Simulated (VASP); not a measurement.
## CaB6 with LDA: from relaxation to properties

How well does LDA reproduce what experiment finds for CaB6? The cell is relaxed first, and properties follow on it. The steps: full relaxation (LDA), second relaxation, single point with fields (LDA), bands along the symmetry lines (LDA), density of states (LDA), optical spectrum (LDA), band structure (HSE06) and band structure (TB-mBJ). Left out of this account: 1 further run (relaxation: it shows nothing beyond the runs told). The start is a cell from a database of measured crystal structures.

Calculated with VASP 6.6.1; LDA; plane waves and PAW (Ca_sv, B), in the first sound run; inputs show where later runs differ.

Experimental background.

“Bulk Band Gaps in Divalent Hexaborides” (2001, arxiv:cond-mat/0107429) reports for CaB6, cubic hexaboride, by ARPES combined with RIXS and x-ray absorption (Al-flux-grown single crystal, chemical potential at bottom of conduction band): band gap (X-point gap between valence band maximum and conduction band minimum) 1.15 eV [Conduction band not seen in ARPES; gap is valence band to Fermi level, with the Fermi …].

The database entry behind the starting cell differs from later determinations by our own check (0.1 to 0.3 % short, old inner coordinate), so it need not match the best structure at ambient conditions.

### Step 1. The starting structure

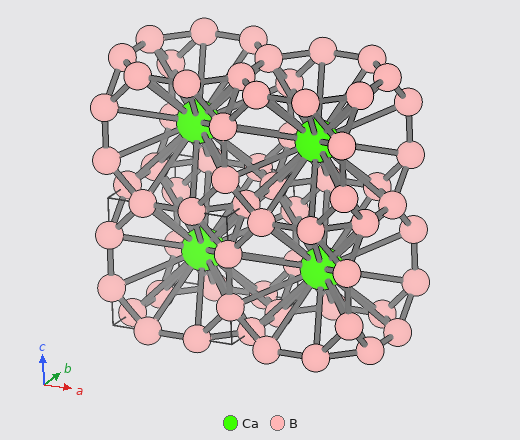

Start, viewed slightly off an axis; calcium green, boron pink. 2×1×2 cells are drawn. Some periodic images of atoms are drawn too.

### Step 2. Full relaxation (LDA)

Properties are meant for the cell that this level of theory prefers, so cell and atoms are relaxed first (ISIF = 3) until forces and stress are small; EDIFFG sets the threshold. LDA, the lowest rung, knows the local density alone.

INCAR

```
SYSTEM = CaB6
PREC = Accurate
ENCUT = 420
EDIFF = 1E-06
NELM = 100
ISMEAR = 0
SIGMA = 0.05
LREAL = .FALSE.
ALGO = Normal
GGA = CA
NBANDS = 21
LORBIT = 11
LWAVE = .FALSE.
LCHARG = .FALSE.
KPAR = 4
IBRION = 2
NSW = 60
ISIF = 3
EDIFFG = -0.01
```

POSCAR

```
CaB6
1.0
    4.1450000000      0.0000000000      0.0000000000
    0.0000000000      4.1450000000      0.0000000000
    0.0000000000      0.0000000000      4.1450000000
Ca B
1 6
Direct
    0.5000000000      0.5000000000      0.5000000000
    0.0000000000      0.0000000000      0.2930000000
    0.0000000000      0.0000000000      0.7070000000
    0.2930000000      0.0000000000      0.0000000000
    0.7070000000      0.0000000000      0.0000000000
    0.0000000000      0.2930000000      0.0000000000
    0.0000000000      0.7070000000      0.0000000000
```

KPOINTS

```
Automatic mesh
0
Gamma
6 6 6
0 0 0
```

The projector-augmented-wave data sets are Ca_sv and B (LDA family, release 64).

Command:

```sh
> mpirun -np 4 vasp_std
```

What it wrote:

```text
[banner, memory and clock lines left out]
running    4 mpi-ranks, on    1 nodes
 distrk:  each k-point on    1 cores,    4 groups
 distr:  one band on    1 cores,    1 groups

 POSCAR found type information on POSCAR CaB
 POSCAR found :  2 types and       7 ions
 LDA part: xc-table for (Slater(with rela. corr.)+CA(PZ))
 , standard interpolation
 POSCAR, INCAR and KPOINTS ok, starting setup
 FFT: planning ... GRIDC
 FFT: planning ... GRID_SOFT
 FFT: planning ... GRID
 WAVECAR not read
 entering main loop
       N       E                     dE             d eps       ncg     rms          rms(c)
DAV:   1     0.127277837255E+03    0.12728E+03   -0.11922E+04   840   0.106E+03
DAV:   2    -0.485195956073E+02   -0.17580E+03   -0.17135E+03  1072   0.276E+02
DAV:   3    -0.558788136468E+02   -0.73592E+01   -0.73346E+01  1435   0.514E+01
DAV:   4    -0.560089820670E+02   -0.13017E+00   -0.12991E+00  1208   0.553E+00
DAV:   5    -0.560125494250E+02   -0.35674E-02   -0.35671E-02  1302   0.703E-01    0.101E+01
DAV:   6    -0.505864974821E+02    0.54261E+01   -0.77785E+00  1110   0.150E+01    0.487E+00
DAV:   7    -0.497497006230E+02    0.83680E+00   -0.60028E+00  1157   0.107E+01    0.140E+00
DAV:   8    -0.497980071375E+02   -0.48307E-01   -0.14424E+00  1093   0.644E+00    0.107E+00
DAV:   9    -0.497230579149E+02    0.74949E-01   -0.17851E-01  1106   0.222E+00    0.257E-01
DAV:  10    -0.497196081527E+02    0.34498E-02   -0.40865E-02  1200   0.971E-01    0.127E-01
DAV:  11    -0.497197672570E+02   -0.15910E-03   -0.27959E-03  1054   0.305E-01    0.602E-02
DAV:  12    -0.497198374140E+02   -0.70157E-04   -0.25130E-04  1217   0.762E-02    0.419E-02
DAV:  13    -0.497197350228E+02    0.10239E-03   -0.44006E-04  1092   0.112E-01    0.339E-03
DAV:  14    -0.497197366318E+02   -0.16090E-05   -0.22348E-05  1041   0.308E-02    0.321E-03
DAV:  15    -0.497197366039E+02    0.27916E-07   -0.42340E-07   697   0.374E-03
   1 F= -.49719737E+02 E0= -.49719586E+02  d E =-.497197E+02
 curvature:   0.00 expect dE= 0.000E+00 dE for cont linesearch  0.000E+00
 trial: gam= 0.00000 g(F)=  0.393E+00 g(S)=  0.693E-01 ort = 0.000E+00 (trialstep = 0.100E+01)
 search vector abs. value=  0.462E+00
 bond charge predicted
       N       E                     dE             d eps       ncg     rms          rms(c)
DAV:   1    -0.499830485638E+02   -0.26331E+00   -0.35322E+01   885   0.366E+01    0.294E+00
DAV:   2    -0.496855362725E+02    0.29751E+00   -0.11981E+00  1035   0.727E+00    0.141E+00
DAV:   3    -0.496160328741E+02    0.69503E-01   -0.39277E-01  1092   0.371E+00    0.209E-01
DAV:   4    -0.496175251555E+02   -0.14923E-02   -0.27936E-02  1113   0.973E-01    0.153E-01
DAV:   5    -0.496181605436E+02   -0.63539E-03   -0.20298E-03  1359   0.188E-01    0.921E-02
DAV:   6    -0.496183414338E+02   -0.18089E-03   -0.23244E-04  1250   0.113E-01    0.180E-02
DAV:   7    -0.496183556124E+02   -0.14179E-04   -0.38372E-05  1471   0.290E-02    0.635E-03
DAV:   8    -0.496183547886E+02    0.82374E-06   -0.23109E-06   976   0.104E-02
   2 F= -.49618355E+02 E0= -.49618351E+02  d E =0.101382E+00
[...]
3 F= -.49821763E+02 E0= -.49821623E+02  d E =-.102026E+00
[...]
4 F= -.49836282E+02 E0= -.49836159E+02  d E =-.145189E-01
[...]
5 F= -.49841296E+02 E0= -.49841167E+02  d E =-.195328E-01
[...]
6 F= -.49841183E+02 E0= -.49841052E+02  d E =0.112669E-03
 trial-energy change:    0.000113  1 .order    0.000114   -0.000330    0.000559
 step:   0.3069(harm=  0.3069)  dis= 0.00054  next Energy=   -49.841357 (dE=-0.613E-04)
 bond charge predicted
       N       E                     dE             d eps       ncg     rms          rms(c)
DAV:   1    -0.498414349440E+02   -0.25221E-03   -0.90479E-03   870   0.571E-01    0.430E-02
DAV:   2    -0.498413719927E+02    0.62951E-04   -0.28612E-04  1002   0.110E-01    0.206E-02
DAV:   3    -0.498413567772E+02    0.15215E-04   -0.87559E-05  1002   0.542E-02    0.330E-03
DAV:   4    -0.498413569552E+02   -0.17800E-06   -0.67700E-06  1059   0.154E-02
   7 F= -.49841357E+02 E0= -.49841227E+02  d E =-.612428E-04
 curvature:  -0.17 expect dE=-0.274E-07 dE for cont linesearch -0.777E-08
 trial: gam= 0.00580 g(F)=  0.884E-08 g(S)=  0.155E-06 ort =-0.450E-05 (trialstep = 0.723E+00)
 search vector abs. value=  0.126E-06
 reached required accuracy - stopping structural energy minimisation
```

It took 16 s on 4 MPI ranks of Intel Xeon Platinum 8488C (Sapphire Rapids), shared host; peak memory 0.61 GiB.

Lines that name or quote the potential files are left out of all logs, and their timing lines are given in words.

From OUTCAR (step 2):

```text
ion  position               nearest neighbor table
   1  0.500  0.500  0.500-
   2  0.000  0.000  0.293-   3 1.72   4 1.72   5 1.72   6 1.72   7 1.72
   3  0.000  0.000  0.707-   2 1.72   4 1.72   5 1.72   6 1.72   7 1.72
   4  0.293  0.000  0.000-   5 1.72   3 1.72   2 1.72   6 1.72   7 1.72
   5  0.707  0.000  0.000-   4 1.72   3 1.72   2 1.72   6 1.72   7 1.72
   6  0.000  0.293  0.000-   7 1.72   3 1.72   4 1.72   5 1.72   2 1.72
   7  0.000  0.707  0.000-   6 1.72   3 1.72   4 1.72   5 1.72   2 1.72

  LATTYP: Found a simple cubic cell.
 ALAT       =     4.1450000000

 Subroutine GETGRP returns: Found 48 space group operations
 (whereof 48 operations were pure point group operations)

The static configuration has the point symmetry O_h .

 Found     20 irreducible k-points:

   k-points           NKPTS =     20   k-points in BZ     NKDIM =     20   number of bands    NBANDS=     21

   dimension x,y,z NGX =    28 NGY =   28 NGZ =   28
   dimension x,y,z NGXF=    56 NGYF=   56 NGZF=   56

   ENCUT  =  420.0 eV  30.87 Ry    5.56 a.u.   6.93  6.93  6.93*2*pi/ulx,y,z

   NELECT =      28.0000    total number of electrons

 k-points in reciprocal lattice and weights: Automatic mesh
   0.00000000  0.00000000  0.00000000       0.005
   0.16666667  0.00000000  0.00000000       0.028
   0.33333333  0.00000000  0.00000000       0.028
   0.50000000  0.00000000  0.00000000       0.014
   0.16666667  0.16666667  0.00000000       0.056
   0.33333333  0.16666667  0.00000000       0.111
   0.50000000  0.16666667  0.00000000       0.056
   0.33333333  0.33333333  0.00000000       0.056
   0.50000000  0.33333333  0.00000000       0.056
[...]
0.50000000  0.50000000  0.33333333       0.028
   0.50000000  0.50000000  0.50000000       0.005

 average (electrostatic) potential at core
       1 -44.6162       2 -31.5580       3 -31.5580       4 -31.5580       5 -31.5580
       6 -31.5580       7 -31.5580

 E-fermi :   4.8949

 k-point     1 :       0.0000    0.0000    0.0000
  band No.  band energies     occupation
    ...
     10      -0.3508      2.00000
     11      -0.3508      2.00000
     12       4.5276      2.00000
     13       4.5276      2.00000
     14       4.5276      2.00000
     15       7.7409      0.00000
     16       7.7409      0.00000
     17       7.7409      0.00000
     18       8.2174      0.00000
     19       8.2174      0.00000
    ...

 k-point     2 :       0.1667    0.0000    0.0000
  band No.  band energies     occupation
    ...
     10      -0.2526      2.00000
     11       0.7414      2.00000
     12       3.8283      2.00000
     13       3.8283      2.00000
     14       4.6203      2.00000
     15       6.3219      0.00000
     16       8.4135      0.00000
     17       8.4135      0.00000
     18       8.4204      0.00000
     19       9.4471      0.00000
    ...

 k-point     3 :       0.3333    0.0000    0.0000
  band No.  band energies     occupation
    ...
     10      -0.0291      2.00000
     11       2.3231      2.00000
     12       2.8479      2.00000
     13       2.8479      2.00000
     14       4.8290      1.93749
     15       5.1059      0.00000
     16       8.3096      0.00000
     17       8.3096      0.00000
     18       8.8077      0.00000
     19       8.9436      0.00000
    ...

  Total       -0.0027368     -0.0027368     -0.0027368     -0.0000000      0.0000000     -0.0000000
  in kB       -0.0640391     -0.0640391     -0.0640391     -0.0000000      0.0000000     -0.0000000
  external PRESSURE =      -0.0640391 kB  Pullay stress =       0.0000000 kB

  energy-cutoff  :      420.00
  volume of cell :       68.47
      direct lattice vectors                 reciprocal lattice vectors
     4.091056141 -0.000000000 -0.000000000     0.244435658 -0.000000000 -0.000000000
     0.000000000  4.091056141 -0.000000000     0.000000000  0.244435658 -0.000000000
     0.000000000  0.000000000  4.091056141     0.000000000  0.000000000  0.244435658

 POSITION                                       TOTAL-FORCE (eV/Angst)
 -----------------------------------------------------------------------------------
      2.04553      2.04553      2.04553         0.000000      0.000000      0.000000
      0.00000      0.00000      1.22097         0.000000      0.000000      0.000175
      0.00000      0.00000      2.87009        -0.000000     -0.000000     -0.000175
      1.22097      4.09106     -0.00000         0.000175     -0.000000     -0.000000
      2.87009      0.00000      4.09106        -0.000175      0.000000      0.000000
      0.00000      1.22097     -0.00000         0.000000      0.000175     -0.000000
      0.00000      2.87009     -0.00000        -0.000000     -0.000175      0.000000
 -----------------------------------------------------------------------------------
    total drift:                                0.000000      0.000000      0.000000

  FREE ENERGIE OF THE ION-ELECTRON SYSTEM (eV)
  ---------------------------------------------------
  free  energy   TOTEN  =       -49.8413569552 eV

  energy  without entropy=      -49.8410978942  energy(sigma->0) =      -49.84122742

 reached required accuracy - stopping structural energy minimisation

 total charge
# of ion       s       p       d       tot
------------------------------------------
    1        2.014   5.835   0.237   8.085
    2        0.704   1.414   0.000   2.118
    3        0.704   1.414   0.000   2.118
    4        0.704   1.414   0.000   2.118
    5        0.704   1.414   0.000   2.118
    6        0.704   1.414   0.000   2.118
    7        0.704   1.414   0.000   2.118
--------------------------------------------------
tot          6.240  14.320   0.237  20.796

[... 3 further parts left out ...]
```

The gap is read on the k-mesh alone, so it is an upper bound where the band edges lie off the mesh. The run keeps the 48 symmetry operations of its start, so it cannot find a distortion of lower symmetry.

The steps of the relaxation:

| step | energy less that of the first step (eV) | largest force (eV/Å) | pressure (GPa) | volume (Å³) |
| --- | --- | --- | --- | --- |
| 1 | 0.0000 | 1.1648 | -4.12 | 71.22 |
| 2 | 0.1014 | 2.2516 | -1.61 | 68.55 |
| 3 | -0.1020 | 0.1865 | -3.75 | 70.07 |
| 4 | -0.1165 | 0.0418 | 2.01 | 67.65 |
| 5 | -0.1216 | 0.0371 | 0.01 | 68.45 |
| 6 | -0.1214 | 0.0628 | -0.02 | 68.51 |
| 7 | -0.1216 | 0.0002 | -0.01 | 68.47 |

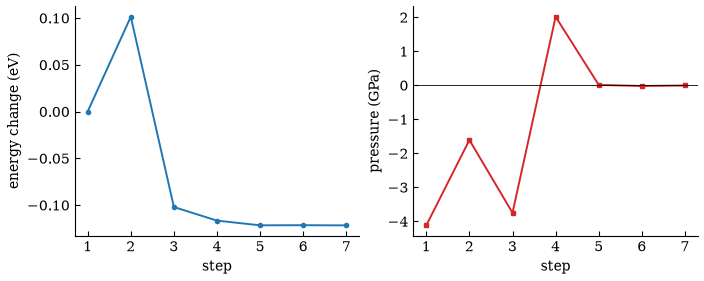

Energy and pressure along the relaxation.

| conventional cell, symmetrised | before | after | change |
| --- | --- | --- | --- |
| a (Å) | 4.145 | 4.091 | -1.3 % |
| b (Å) | 4.145 | 4.091 | -1.3 % |
| c (Å) | 4.145 | 4.091 | -1.3 % |
| volume (Å³/atom) | 10.17 | 9.78 | -3.9 % |

The atoms that moved most (Å, as changes of fractional coordinates times the final cell):

| atom | dx | dy | dz | length |
| --- | --- | --- | --- | --- |
| B2 | 0.000 | 0.000 | 0.022 | 0.022 |
| B4 | 0.022 | 0.000 | 0.000 | 0.022 |
| B6 | 0.000 | 0.022 | 0.000 | 0.022 |
| B3 | 0.000 | 0.000 | -0.022 | 0.022 |
| B7 | 0.000 | -0.022 | 0.000 | 0.022 |
| B5 | -0.022 | 0.000 | 0.000 | 0.022 |

The relaxed structure:

```
Ca B
1.0
     4.09106    0.00000    0.00000
     0.00000    4.09106    0.00000
     0.00000    0.00000    4.09106
Ca B
1 6
Direct
  0.50000 0.50000 0.50000
  0.00000 0.00000 0.29845
  0.00000 0.00000 0.70155
  0.29845 0.00000 0.00000
  0.70155 0.00000 0.00000
  0.00000 0.29845 0.00000
  0.00000 0.70155 0.00000
```

This step gave:

| Property | Result |
| --- | --- |
| electrons | 28 |
| bands | 21 |
| irreducible k-points | 20 |
| symmetry operations | 48 |
| free energy (TOTEN) | -49.84 eV |
| energy at zero smearing | -49.84 eV |
| Fermi energy | 4.895 eV |
| pressure | -0.006404 GPa |
| metallic | no |
| valence top at k | 0.3333, 0, 0 |
| conduction bottom at k | 0.5, 0, 0 |
| least direct gap at k | 0.3333, 0, 0 |
| SCF cycles over all ionic steps | 56 |
| gap on the k-mesh | 0.1201 eV |
| least direct gap on the k-mesh | 0.2769 eV |

It ends with forces under 0.001 eV/Å and a pressure of -0.01 GPa. The volume lies -3.9 % from that of the database's start, which holds the thermal and zero-point expansion of its experiment. LDA is known to overbind.

(Continued in part 2 of 5.)

[Lines on the potential files, build, host, timing and source positions are cut from VASP's logs without a mark.]

[Logs are printed without paths, hosts, clocks, repeated set-up lines and the standing remarks that a program may print on its own settings, such as how far it seeks lower states.]

[Hosts, paths, dates, database ids (printed as entryN), source tags and the programs' standing remarks are cut or masked in the printed files.]

[A measured line is paired with the nearest computed mode of its activity, which favours agreement.]

[In band tables of VASP the shares of atoms and orbitals are scaled to a sum of 1 inside the atoms' spheres.]
